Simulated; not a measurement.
## Bands by layer and vacuum level of monolayer SnO, strain +3 %

Wanted: the bands by layer, the work function or ionisation potential, and valence spectra of monolayer SnO, strain +3 %. Spin–orbit coupling is left out of the bands unless a step names it.

Main program and level: unnamed code; DFT, PBEsol, plane-wave PAW, scalar-relativistic; PAW set soft_1.

## Step 1: The starting structure

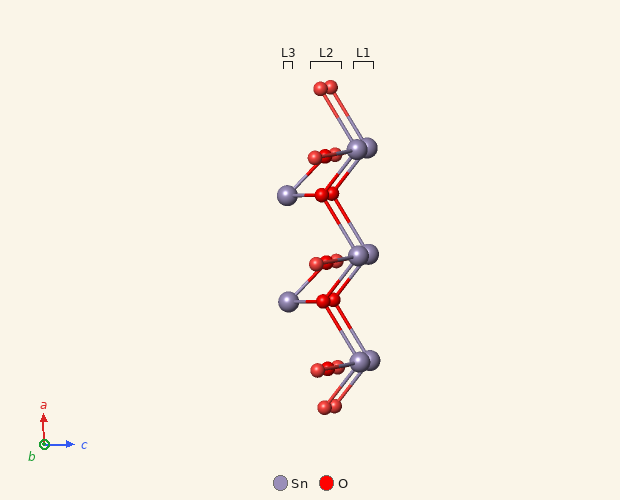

Start, viewed from the side, with the c axis across the page; tin purple, oxygen red. 2×1×1 cells are drawn. Some periodic images of atoms are drawn too.

The cell holds 4 atoms: 2 Sn and 2 O. Cell: a = 3.913 Å, b = 3.913 Å, c = 17.736 Å, α = 90.0°, β = 90.0°, γ = 82.3°. It derives from SnO. How the cell was made: sheets cut from a layered crystal; 1 sheet; biaxial strain (%): 3. Regions: L1, 1 atom (1 Sn); L2, 2 atoms (2 O); L3, 1 atom (1 Sn). Vacuum lies along c.

## Step 2: Relaxation

The cut or typed positions aren't at rest, and spectra shift with geometry, so the relaxation comes first. A dispersion term is on.

The input, input.yaml:

```yaml
crystal:
  lattice:
    - [3.912590272, 0.0, 0.0]
    - [0.523211606, 3.8774491944, 0.0]
    - [0.0, 0.0, 17.73552]
  atoms:
    - { symbol: Sn, position: [0.0, 0.0, 0.577119814] }
    - { symbol: O, position: [0.93, 0.57, 0.501880971] }
    - { symbol: O, position: [0.57, 0.93, 0.501880971] }
    - { symbol: Sn, position: [0.559, 0.559, 0.422880186] }
kpoints:
  mp_grid: { grid: [6, 6, 1] }
scf:
  occupations: { method: fermi_dirac, width: 0.02 }
  n_extra_bands: 8
hamiltonian:
  xc: pbesol
  pseudopotentials: { kind: paw, paw: { folder: soft_1 }, xc_functional: pbe }
  dispersion: d3bj
output:
  forces: true
  write_potential: true
  volumetric_format: []
relax:
  f_tol: 0.03
  max_steps: 45
```

Launch:

```bash
$ dft run input.yaml --threads 4 --pin off --max-ram 11264MiB --backend cpu --events-out ev --progress --plain --runs-dir out
```

Numbers of over 12 decimals in the logs are rounded to 6 here.

The program printed:

```text
scf.n_extra_bands = 8 over 20 filled bands (N_el = 40.0): the run solves 28 bands
Engine: dft, aarch64-unknown-linux-gnu
Pseudopotentials: kind: paw
Pseudopotential: Sn, paw, valence charge 14, recommended cutoff 420 eV (normal), soft_1/Sn.paw
Pseudopotential: O, paw, valence charge 6, recommended cutoff 420 eV (normal), soft_1/O.paw
Functional definition: PBEsol
  exchange = pbesol_x
  correlation = pbesol_c
Crystal: 4 atoms, lattice volume = 269.063 Å³
Basis set: ecut = 420 eV, 5315 PW (Γ), exchange–correlation on 54×54×240 points (8 copies of the dense FFT grid, shifted against one another)
Bands: 28, of which v1, the nominal top of the filled ones, is band 20 counted from 1 (19 counted from 0)
Symmetry: 2 space group operations
Space group: Cm (ITA 8), of the structure as read, at distance tolerance 6.5e-5 Å
k-points: 13 of 36 (time reversal used)
Non-local potential: Sn, projectors of the file, l = 0: 2, l = 1: 2, l = 2: 2, l = 3: 1
Non-local potential: O, projectors of the file, l = 0: 2, l = 1: 2, l = 2: 1
PAW form: soft (Blöchl's): semilocal exchange-correlation on the pseudo side does not see the compensation charge
PAW frozen core: Sn, regenerated for the run's functional, and the local potential with it (the file was generated under x = pbe(κ = 0.804, μ = 0.219515), c = pbe(β = 0.066725))
PAW frozen core: O, regenerated for the run's functional, and the local potential with it (the file was generated under x = pbe(κ = 0.804, μ = 0.219515), c = pbe(β = 0.066725))
PAW one-centre angular grid: Sn, 590 points (default); XC on 64 Gauss nodes
PAW one-centre angular grid: O, 110 points (default); XC on 64 Gauss nodes
Initial density: superposition of atomic densities (neutral atoms: chi_scale 0, normalization atom)
Initial wavefunctions: pseudopotential atomic-orbital guess
Functional: x = pbesol(κ = 0.804, μ = 0.123457), c = pbesol(β = 0.046)
SCF iter   1: F=—  HF=-13023.269296 eV  |F-HF|=—  |Δ(HF+E_count)|=         —  Δρ=7.78e-2  dr2=2.30e1  ethr=3.10e-3  ⟨swp⟩=7.1  Hψ=1831  notcnv=0
preconditioner: auto → Resta (q_TF=auto, 1.986 Å⁻¹)  ε∞=1.6  [insulator: Δε(μ)=3.388 eV  Ē_g=18.913 eV  σ=0.020 eV  W_gap=1.00  n_scr=38 (ndim 8)  ℏωp=14.3 eV  f_vac=0.620  D(μ)=0.00/eV (n_scr^D=0)  ε∞_Penn≈1.6  vacuum switching on, ρ_ref=2.6e-2 e/Å³]
SCF iter   2: F=—  HF=-13024.466583 eV  |F-HF|=—  |Δ(HF+E_count)|=    1.20e0  Δρ=1.19e-1  dr2=5.23e1  ethr=3.10e-3  ⟨swp⟩=4.1  Hψ=1070  notcnv=0  defer=28  recentre
preconditioner: auto → LDOS  [metal: Δε(μ)=0.018 eV  Ē_g=17.334 eV  σ=0.020 eV  W_gap=0.22  n_scr=38 (ndim 8)  ℏωp=14.3 eV  f_vac=0.636  D(μ)=6.37/eV (n_scr^D=38)  β→1.0]
SCF iter   3: F=—  HF=-13018.849338 eV  |F-HF|=—  |Δ(HF+E_count)|=    5.62e0  Δρ=2.75e-2  dr2=3.84e0  ethr=3.10e-3  ⟨swp⟩=4.3  Hψ=981  notcnv=0  defer=35
SCF iter   4: F=—  HF=-13018.158405 eV  |F-HF|=—  |Δ(HF+E_count)|=   6.91e-1  Δρ=4.59e-3  dr2=7.83e-2  ethr=3.10e-3  ⟨swp⟩=2.9  Hψ=615  notcnv=0  defer=38
SCF iter   5: F=—  HF=-13018.166613 eV  |F-HF|=—  |Δ(HF+E_count)|=   8.21e-3  Δρ=4.63e-3  dr2=1.27e-1  ethr=1.96e-4  ⟨swp⟩=2.6  Hψ=545  notcnv=0  defer=36
SCF iter   6: F=—  HF=-13018.150774 eV  |F-HF|=—  |Δ(HF+E_count)|=   1.58e-2  Δρ=5.39e-4  dr2=5.09e-4  ethr=1.96e-4  ⟨swp⟩=2.7  Hψ=449  notcnv=0  defer=36
SCF iter   7: F=—  HF=-13018.151002 eV  |F-HF|=—  |Δ(HF+E_count)|=   2.28e-4  Δρ=1.49e-4  dr2=8.54e-5  ethr=1.27e-6  ⟨swp⟩=2.8  Hψ=747  notcnv=0  defer=36
SCF iter   8: F=—  HF=-13018.151018 eV  |F-HF|=—  |Δ(HF+E_count)|=   1.60e-5  Δρ=7.60e-5  dr2=3.70e-5  ethr=5.63e-8  ⟨swp⟩=13.0  Hψ=3254  notcnv=0
SCF iter   9: F=-13018.151013 eV  HF=-13018.151016 eV  |F-HF|=2.82e-6  |Δ(HF+E_count)|=   2.39e-6  Δρ=2.55e-5  dr2=3.95e-6  ethr=5.63e-8  ⟨swp⟩=12.2  Hψ=2661  notcnv=0
SCF 1 converged in 9 iterations: F = -13018.151013 eV  dr2 = 3.95e-6
  greatest PAW one-centre occupation: 0.993 electrons in one spin orbital (limit 2), on the Sn atom at site 0 (counted from 0), in its partial waves of l = 2
relax step   1: F+E_penalty+E_count = -13018.15101299 eV  Δ(F+E_penalty+E_count) = +0.000e0 eV  max|allowed force component| = 5.991e0 eV/Å  Δτ_max = 0.0000 Å  (9 SCF iters, dr2 threshold 2.25e-5 eV, accepted)
Initial density: handed on by an earlier stage of this run
Initial wavefunctions: those handed on with the density
iter 1 solved again at ethr=1.05e-3 eV; its pass at ethr=3.10e-3 eV (dr2=4.21e-1 eV) is discarded
SCF iter   1: F=—  HF=-13020.817868 eV  |F-HF|=—  |Δ(HF+E_count)|=         —  Δρ=1.20e-2  dr2=4.21e-1  ethr=1.05e-3  ⟨swp⟩=1.0  Hψ=2036  notcnv=0  defer=21
preconditioner: auto → Resta (q_TF=auto, 1.986 Å⁻¹)  ε∞=1.6  [insulator: Δε(μ)=2.505 eV  Ē_g=18.383 eV  σ=0.020 eV  W_gap=1.00  n_scr=38 (ndim 8)  ℏωp=14.3 eV  f_vac=0.662  D(μ)=0.00/eV (n_scr^D=0)  ε∞_Penn≈1.6  vacuum switching on, ρ_ref=2.5e-2 e/Å³]
SCF iter   2: F=—  HF=-13020.687261 eV  |F-HF|=—  |Δ(HF+E_count)|=   1.31e-1  Δρ=4.74e-3  dr2=5.64e-2  ethr=1.05e-3  ⟨swp⟩=2.4  Hψ=501  notcnv=0  defer=21
SCF iter   3: F=—  HF=-13020.682556 eV  |F-HF|=—  |Δ(HF+E_count)|=   4.70e-3  Δρ=3.31e-3  dr2=2.78e-2  ethr=1.41e-4  ⟨swp⟩=4.1  Hψ=809  notcnv=0  defer=38
SCF iter   4: F=—  HF=-13020.678606 eV  |F-HF|=—  |Δ(HF+E_count)|=   3.95e-3  Δρ=1.37e-3  dr2=3.44e-3  ethr=6.96e-5  ⟨swp⟩=2.1  Hψ=533  notcnv=0  defer=38
SCF iter   5: F=—  HF=-13020.678417 eV  |F-HF|=—  |Δ(HF+E_count)|=   1.89e-4  Δρ=3.87e-4  dr2=5.36e-4  ethr=8.60e-6  ⟨swp⟩=2.0  Hψ=509  notcnv=0  defer=38
SCF iter   6: F=—  HF=-13020.678385 eV  |F-HF|=—  |Δ(HF+E_count)|=   3.15e-5  Δρ=1.04e-4  dr2=2.14e-5  ethr=2.50e-7  ⟨swp⟩=12.3  Hψ=3199  notcnv=0
SCF iter   7: F=-13020.678397 eV  HF=-13020.678397 eV  |F-HF|=1.03e-7  |Δ(HF+E_count)|=   1.16e-5  Δρ=2.22e-5  dr2=1.56e-6  ethr=5.35e-8  ⟨swp⟩=12.5  Hψ=2839  notcnv=0
SCF 2 converged in 7 iterations: F = -13020.678397 eV  dr2 = 1.56e-6
  Residual-converged pass: ⟨swp⟩=1.0  Hψ=416  notcnv=0  max |occ|·‖R‖ = 7.0e-9 eV (tolerance 1.0e-8 eV)  dr2=1.56e-6  dr2_onsite=1.11e-7  max |Δocc| = 0.0e0
  greatest PAW one-centre occupation: 0.994 electrons in one spin orbital (limit 2), on the Sn atom at site 0 (counted from 0), in its partial waves of l = 2
relax step   2: F+E_penalty+E_count = -13020.67839682 eV  Δ(F+E_penalty+E_count) = -2.527e0 eV  max|allowed force component| = 2.388e0 eV/Å  Δτ_max = 0.1987 Å  (7 SCF iters, dr2 threshold 1.00e-4 eV, accepted)
iter 1 solved again at ethr=9.61e-4 eV; its pass at ethr=3.10e-3 eV (dr2=3.84e-1 eV) is discarded
SCF iter   1: F=—  HF=-13021.374833 eV  |F-HF|=—  |Δ(HF+E_count)|=         —  Δρ=9.50e-3  dr2=3.82e-1  ethr=9.61e-4  ⟨swp⟩=1.1  Hψ=1909  notcnv=0  defer=22
preconditioner: auto → Resta (q_TF=auto, 1.986 Å⁻¹)  ε∞=1.6  [insulator: Δε(μ)=2.483 eV  Ē_g=18.570 eV  σ=0.020 eV  W_gap=1.00  n_scr=38 (ndim 8)  ℏωp=14.3 eV  f_vac=0.669  D(μ)=0.00/eV (n_scr^D=0)  ε∞_Penn≈1.6  vacuum switching on, ρ_ref=2.5e-2 e/Å³]
SCF iter   2: F=—  HF=-13021.246544 eV  |F-HF|=—  |Δ(HF+E_count)|=   1.28e-1  Δρ=4.20e-3  dr2=4.07e-2  ethr=9.54e-4  ⟨swp⟩=2.9  Hψ=518  notcnv=0  defer=23
SCF iter   3: F=—  HF=-13021.237728 eV  |F-HF|=—  |Δ(HF+E_count)|=   8.82e-3  Δρ=1.70e-3  dr2=1.05e-2  ethr=1.02e-4  ⟨swp⟩=2.6  Hψ=567  notcnv=0  defer=34
SCF iter   4: F=—  HF=-13021.235775 eV  |F-HF|=—  |Δ(HF+E_count)|=   1.95e-3  Δρ=7.75e-4  dr2=1.28e-3  ethr=2.63e-5  ⟨swp⟩=2.3  Hψ=527  notcnv=0  defer=34
SCF iter   5: F=—  HF=-13021.235692 eV  |F-HF|=—  |Δ(HF+E_count)|=   8.36e-5  Δρ=3.72e-4  dr2=3.55e-4  ethr=3.19e-6  ⟨swp⟩=2.3  Hψ=586  notcnv=0  defer=34
SCF iter   6: F=-13021.235644 eV  HF=-13021.235639 eV  |F-HF|=5.23e-6  |Δ(HF+E_count)|=   5.34e-5  Δρ=9.22e-5  dr2=1.09e-5  ethr=2.50e-7  ⟨swp⟩=11.9  Hψ=3322  notcnv=0
SCF 3 converged in 6 iterations: F = -13021.235644 eV  dr2 = 1.09e-5
relax step   3: F+E_penalty+E_count = -13021.23564373 eV  Δ(F+E_penalty+E_count) = -5.572e-1 eV  max|allowed force component| = 5.446e-1 eV/Å  Δτ_max = 0.1956 Å  (6 SCF iters, dr2 threshold 1.00e-4 eV, accepted)
iter 1 solved again at ethr=1.06e-4 eV; its pass at ethr=3.10e-3 eV (dr2=4.22e-2 eV) is discarded
SCF iter   1: F=—  HF=-13021.316552 eV  |F-HF|=—  |Δ(HF+E_count)|=         —  Δρ=4.14e-3  dr2=4.26e-2  ethr=1.06e-4  ⟨swp⟩=2.0  Hψ=1739  notcnv=0  defer=36
preconditioner: auto → Resta (q_TF=auto, 1.986 Å⁻¹)  ε∞=1.6  [insulator: Δε(μ)=2.449 eV  Ē_g=18.551 eV  σ=0.020 eV  W_gap=1.00  n_scr=38 (ndim 8)  ℏωp=14.3 eV  f_vac=0.666  D(μ)=0.00/eV (n_scr^D=0)  ε∞_Penn≈1.6  vacuum switching on, ρ_ref=2.5e-2 e/Å³]
SCF iter   2: F=—  HF=-13021.305179 eV  |F-HF|=—  |Δ(HF+E_count)|=   1.14e-2  Δρ=1.88e-3  dr2=6.42e-3  ethr=1.06e-4  ⟨swp⟩=2.1  Hψ=495  notcnv=0  defer=36
SCF iter   3: F=—  HF=-13021.304728 eV  |F-HF|=—  |Δ(HF+E_count)|=   4.51e-4  Δρ=5.17e-4  dr2=1.60e-3  ethr=1.60e-5  ⟨swp⟩=2.0  Hψ=517  notcnv=0  defer=36
SCF iter   4: F=—  HF=-13021.304473 eV  |F-HF|=—  |Δ(HF+E_count)|=   2.55e-4  Δρ=2.14e-4  dr2=8.46e-5  ethr=3.99e-6  ⟨swp⟩=2.8  Hψ=607  notcnv=0  defer=36
SCF iter   5: F=-13021.304483 eV  HF=-13021.304487 eV  |F-HF|=4.27e-6  |Δ(HF+E_count)|=   1.49e-5  Δρ=6.82e-5  dr2=9.47e-6  ethr=4.63e-8  ⟨swp⟩=13.5  Hψ=3526  notcnv=0
SCF 4 converged in 5 iterations: F = -13021.304483 eV  dr2 = 9.47e-6
relax step   4: F+E_penalty+E_count = -13021.30448318 eV  Δ(F+E_penalty+E_count) = -6.884e-2 eV  max|allowed force component| = 9.424e-3 eV/Å  Δτ_max = 0.1581 Å  (5 SCF iters, dr2 threshold 1.85e-5 eV, accepted)
iter 1 solved again at ethr=2.38e-8 eV; its pass at ethr=3.10e-3 eV (dr2=9.51e-6 eV) is discarded
SCF iter   1: F=—  HF=-13021.304517 eV  |F-HF|=—  |Δ(HF+E_count)|=         —  Δρ=6.83e-5  dr2=9.52e-6  ethr=2.38e-8  ⟨swp⟩=1.0  Hψ=1040  notcnv=0  defer=36
preconditioner: auto → Resta (q_TF=auto, 1.986 Å⁻¹)  ε∞=1.6  [insulator: Δε(μ)=2.454 eV  Ē_g=18.558 eV  σ=0.020 eV  W_gap=1.00  n_scr=38 (ndim 8)  ℏωp=14.3 eV  f_vac=0.666  D(μ)=0.00/eV (n_scr^D=0)  ε∞_Penn≈1.6  vacuum switching on, ρ_ref=2.5e-2 e/Å³]
SCF iter   2: F=—  HF=-13021.304489 eV  |F-HF|=—  |Δ(HF+E_count)|=   2.80e-5  Δρ=4.90e-5  dr2=6.04e-6  ethr=2.38e-8  ⟨swp⟩=2.0  Hψ=454  notcnv=0  defer=36
SCF iter   3: F=—  HF=-13021.304488 eV  |F-HF|=—  |Δ(HF+E_count)|=   7.89e-7  Δρ=2.03e-5  dr2=5.65e-7  ethr=1.51e-8  ⟨swp⟩=2.0  Hψ=417  notcnv=0  defer=36
SCF iter   4: F=-13021.304488 eV  HF=-13021.304488 eV  |F-HF|=3.52e-9  |Δ(HF+E_count)|=   4.79e-7  Δρ=2.66e-6  dr2=2.37e-8  ethr=2.50e-10  ⟨swp⟩=8.8  Hψ=2614  notcnv=0
SCF 5 converged in 4 iterations: F = -13021.304488 eV  dr2 = 2.37e-8
relax step   5: F+E_penalty+E_count = -13021.30448826 eV  Δ(F+E_penalty+E_count) = -5.078e-6 eV  max|allowed force component| = 9.667e-3 eV/Å  Δτ_max = 0.0000 Å  (4 SCF iters, accepted)
NSCF: frozen V_eff on 13 k-points
the band table was solved once a step of the walk had ended and its energy, with any forces and stress, was formed, with the checks that follow a solve (2295 applications of the Hamiltonian). They found nothing against the state; the energy, forces and stress were not computed again (output.eigenvalues in the input reference)
WARN: The output density's exchange-correlation potential varies sharply where the density is thin. Do not read a vacuum level from v_tot or v_xc, or from such a field of the output density. On a cell that repeats whose density bears no net charge and no dipole along the vacuum's axis use v_es (v_loc + v_h of the components); under efield.dipole_correction with no amplitude use v_es + v_field, which holds any externa [...]
SCF converged after 4 iterations
Free energy (F): -13021.304488 eV
Harris-Foulkes:  -13021.304488 eV  (|F-HF|=3.52e-9)
Internal energy: -13021.304488 eV  (E = F + TS)
E sigma→0 (E₀):  -13021.304488 eV
Fermi energy:    -0.311206 eV
--- Per-component energies (eV) ---
  E_band       = -592.957036
  E_kinetic    = 669.210140
  E_local      = -20692.725886  (includes V_loc(G=0)·N_el)
  E_nonlocal   = 399.442854
  E_hartree    = 10050.911434
  E_xc         = -389.615949
  E_vxc        = -340.402715  (∫ρ·V_xc dr)
  E_paw        = -8903.682600  (= ΣΔE_a)
  E_vpaw       = -730.304322  (= ΣTr[D̂ρ^β])
  E_aug_tail   = 0.002092  (compensation charges beyond the density's cutoff)
  E_ewald      = 5844.930606
  E_disp       = -0.417434  (pairwise vdW)
  E_core_change = 0.640255  (= ΣΔE_core)
  E_smearing   = -0.000000  (= −TS)
  E_closure    = 0.000000  (closes the sum)
  Σ components = -13021.304488   (vs F -13021.304488, Δ=0.00e0)
--- Forces (eV/Å), atoms counted from 1 ---
  atom   1  Sn    -0.00167504    -0.00146419     0.00895279
  atom   2  O      0.00341230     0.00754927    -0.00475022
  atom   3  O      0.00793777     0.00237212    -0.00475022
  atom   4  Sn    -0.00966394    -0.00844750     0.00051053
  max |Σ_I F_I| component: 3.71e-5 eV/Å
--- Band table (eV; the first three rows and the last of 13) ---
  k-point 0: bands = [... 16 lower, -4.3660, -3.6716, -2.6214, -1.6266, 0.9354, 1.0601, 3.4988, 3.5156, ... 4 higher]
  k-point 1: bands = [... 16 lower, -4.1416, -3.9147, -2.8147, -1.6103, 1.5216, 1.6195, 2.7642, 3.8397, ... 4 higher]
  k-point 2: bands = [... 16 lower, -4.5809, -4.1950, -2.8003, -1.6974, 1.7722, 2.1219, 2.7982, 3.3617, ... 4 higher]
  k-point 12: bands = [... 16 lower, -3.3603, -2.7522, -2.1947, -2.1321, 1.3847, 1.3921, 3.4341, 3.7782, ... 4 higher]
--- Relaxed structure (5 steps of the walk, 5 accepted, 0 SCFs on fresh bases) ---
  F+E_penalty+E_count = -13021.30448826 eV   max|allowed force component| = 9.667e-3 eV/Å
  atoms:
    - { symbol: Sn, position: [0.014777, 0.014777, 0.564715] }
    - { symbol: O, position: [1.014490, 0.514329, 0.500952] }
    - { symbol: O, position: [0.514329, 1.014490, 0.500952] }
    - { symbol: Sn, position: [0.515403, 0.515403, 0.437143] }
```

The job ended after 11 s (4 threads of Arm Neoverse V1, shared host; peak memory 0.52 GiB; 41 s of CPU time).

Relaxation path:

```csv
step,energy less that of the first step (eV),largest force component (eV/Å)
1,0.0000,5.9914
2,-2.5274,2.3877
3,-3.0846,0.5446
4,-3.1535,0.0094
5,-3.1535,0.0097
```

Forces are held to the 2 operations that the run works with; a distortion that breaks them can't arise in this run.

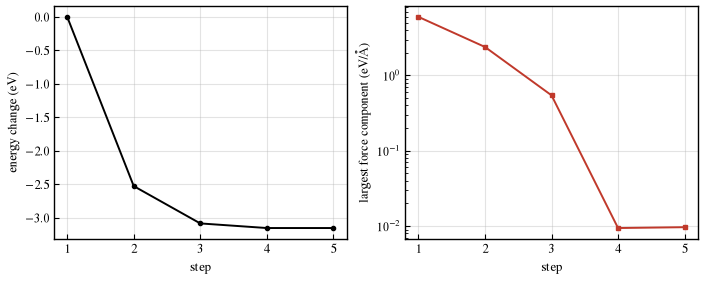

Energy and largest force along the relaxation.

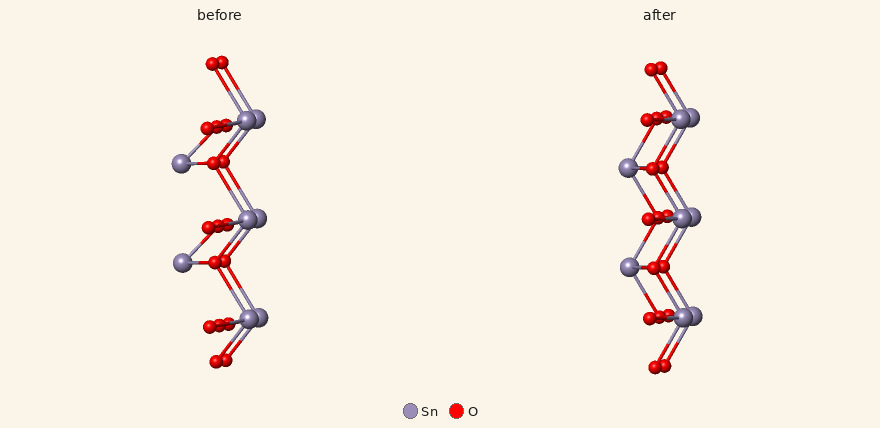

Before and after, at one scale.

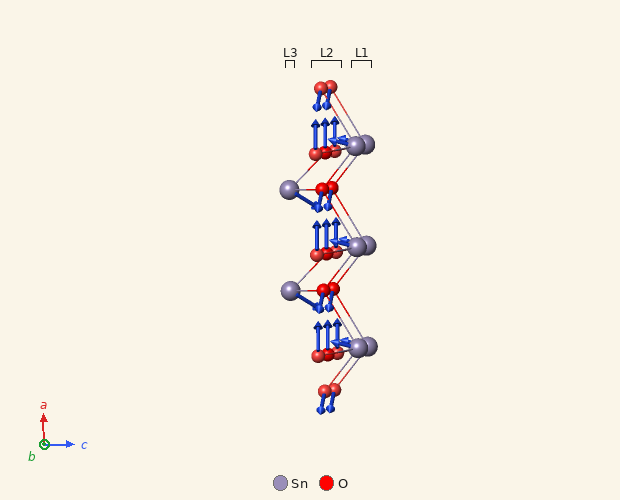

Displacements in the relaxation, exaggerated; the longest in the cell stands for 0.37 Å. 2×1×1 cells are drawn. Some periodic images of atoms are drawn too.

The atoms that moved most (Å):

| atom | dx | dy | dz | length |
| --- | --- | --- | --- | --- |
| O3 | -0.174 | 0.328 | -0.016 | 0.371 |
| O2 | 0.301 | -0.216 | -0.016 | 0.371 |
| Sn4 | -0.193 | -0.169 | 0.253 | 0.360 |
| Sn1 | 0.066 | 0.057 | -0.220 | 0.237 |

The relaxed structure:

```xyz
4
Lattice="3.9126 0.0000 0.0000 0.5232 3.8774 0.0000 0.0000 0.0000 17.7355" Properties=species:S:1:pos:R:3
Sn    0.0655    0.0573   10.0155
O     4.2384    1.9943    8.8846
O     2.5432    3.9336    8.8846
Sn    2.2862    1.9985    7.7530
```

Numbers from this step:

```yaml
free_energy: -13021.3045 eV
fermi_energy: -0.3112 eV
symmetry_operations: 2
gap_on_the_k_mesh: 2.453 eV
ionisation_potential_upper_face: 5.221 eV
upper_vacuum_level_less_the_lowest_empty_level_kohn_sham_affinity: 2.768 eV
ionisation_potential_lower_face: 5.221 eV
```

The relaxation ends 788 meV an atom lower, with a largest force component of 0.0097 eV/Å.

[end of part 1 of 2]

[Logs are printed without paths, hosts, clocks, repeated set-up lines and the standing remarks that a program may print on its own settings, such as how far it seeks lower states.]

[Hosts, paths, dates, database ids (printed as entryN), source tags and the programs' standing remarks are cut or masked in the printed files.]

[Maps of the electrostatic potential energy from the program leave out the sawtooth potential of an applied field or a dipole correction, so their vacuum need not be flat; work functions include it.]
